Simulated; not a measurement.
# Al2H2 (triplet): inputs that go wrong at distance Al1–H3 = 1.437 Å

2 inputs are run for Al2H2 (triplet) as typed; the log has to tell whether the result can be used and what must change.

Program: an electronic-structure code, Gaussian basis. Level of theory: the settings change from run to run. These are calculated values, not measurements.

**1. The geometry**

The geometry derives from a PBE0/def2-TZVP stationary point (not a proven minimum). One bond is set to the value named and the two fragments are kept rigid.

4 atoms, charge 0, spin multiplicity 3.

Atoms are counted from 1 here; the program's logs count them from 0.

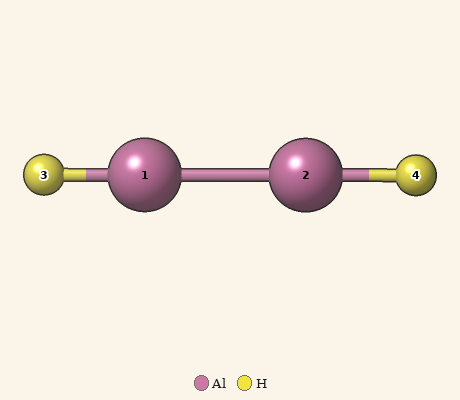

The geometry (aluminium pink, hydrogen yellow); atoms are numbered from 1 in the order of the file.

Geometry (Å):

```xyz
4
charge 0, multiplicity 3
Al    0.00000    0.00000    1.18439
Al    0.00000    0.00000   -1.11562
H     0.00000    0.00000    2.62139
H     0.00000    0.00000   -2.69016
```

**2. Attempt 1**

Contents of in.yaml:

```yaml
crystal:
  periodic: [false, false, false]
  atoms:
    - {symbol: Al, position_ang: [0.000000, 0.000000, 1.184392]}
    - {symbol: Al, position_ang: [0.000000, 0.000000, -1.115620]}
    - {symbol: H, position_ang: [0.000000, 0.000000, 2.621392]}
    - {symbol: H, position_ang: [0.000000, 0.000000, -2.690163]}
basis:
  gaussian: {orbitals: 6-31G}
magnetization: {spin_polarized: false, initial_magnetization: 2}
correlation: {method: fic_mrcisd_q, electrons: outside_noble_gas, active_space: {window: {electrons: 2, orbitals: 1}}}
accuracy: high
```

Started as:

```bash
dft run in.yaml --threads 1 --pin off --events-out ev --progress --plain --max-ram 2393MiB
```

The log of the run:

```text
Functional definition: HF
  name "HF"
  cite "Fock, Z. Phys. 61, 126 (1930) doi:10.1007/BF01340294"
  parent pbe
  exchange = exact_x
  correlation = 0
620 factors; integrals over basis functions are off by at most 3.7e-9 eV
mean field evaluation 1: about -13192.7564 eV, gradient 8.3e0 eV
mean field evaluation 2: about -13192.7711 eV, gradient 8.3e0 eV
mean field evaluation 4: about -13193.3853 eV, gradient 3.6e-1 eV
mean field evaluation 8: about -13193.3871 eV, gradient 2.9e-4 eV
mean field evaluation 16: about -13192.4030 eV, gradient 3.4e0 eV
mean field -13193.38710318 eV, -484.8480332428 hartree, gradient 2.8e-8 eV, S^2 2.000000; 2 other end points of the search recorded, 0 dependent functions left out
reference -13193.38710318 eV, -484.8480332428 hartree; 15, 13 occupied and 15, 17 virtual orbitals, 620 factors
Error: 2 electrons in 1 orbitals form no window around the highest filled level of the reference
```

Run time: 0.67 s. Hardware: 1 thread of AMD EPYC 7R43, shared host.

**Diagnosis.** The run stopped with an error. The active window can't be built from these electrons and orbitals. Cure: choose counts that fit the spin, the electrons and the basis.

**3. Attempt 2**

Contents of in.yaml:

```yaml
crystal:
  periodic: [false, false, false]
  atoms:
    - {symbol: Al, position_ang: [0.000000, 0.000000, 1.184392]}
    - {symbol: Al, position_ang: [0.000000, 0.000000, -1.115620]}
    - {symbol: H, position_ang: [0.000000, 0.000000, 2.621392]}
    - {symbol: H, position_ang: [0.000000, 0.000000, -2.690163]}
basis:
  gaussian: {orbitals: 6-31G}
magnetization: {spin_polarized: false, initial_magnetization: 2}
correlation: {method: sc_nevpt2, electrons: valence, active_space: {window: {electrons: 4, orbitals: 4}, states: [{multiplicity: 3, irrep: T2g, weights: [1]}]}}
scf: {lower_state_search: off}
```

Launched as before.

The log of the run:

```text
Functional definition: HF
  name "HF"
  cite "Fock, Z. Phys. 61, 126 (1930) doi:10.1007/BF01340294"
  parent pbe
  exchange = exact_x
  correlation = 0
these checks for a lower state are left out or cut short: stability, starts, cluster_reference, orbital_swaps, neighbouring_geometries, increment
587 factors; integrals over basis functions are off by at most 1.1e-7 eV
mean field evaluation 1: about -13192.7572 eV, gradient 8.3e0 eV
mean field evaluation 2: about -13192.7714 eV, gradient 8.3e0 eV
mean field evaluation 4: about -13193.3853 eV, gradient 3.6e-1 eV
mean field evaluation 8: about -13193.3871 eV, gradient 2.9e-4 eV
mean field -13193.38710314 eV, -484.8480332415 hartree, gradient 3.1e-6 eV, S^2 2.000000; 0 other end points of the search recorded, 0 dependent functions left out
reference -13193.38710314 eV, -484.8480332415 hartree; 15, 13 occupied and 15, 17 virtual orbitals, 587 factors
Error: the irrep T2g is not accepted for these orbitals, which take A1, B1, B2, A2, or 1 to 4
```

Run time: 0.7 s. Hardware: 1 thread of AMD EPYC 7R43, shared host.

Diagnosis: The run stopped with an error. The symmetry label isn't in the molecule's group. Fix: name an irrep that the log lists.

**4. How the runs ended**

```
attempt                level                ended                                                               cause    time
      1  MRCISD+Q(2,1)/6-31G  stopped by an error  the active window can't be built from these electrons and orbitals  0.67 s
      2    NEVPT2(4,4)/6-31G  stopped by an error                    the symmetry label isn't in the molecule's group   0.7 s
```

2 stopped by an error.
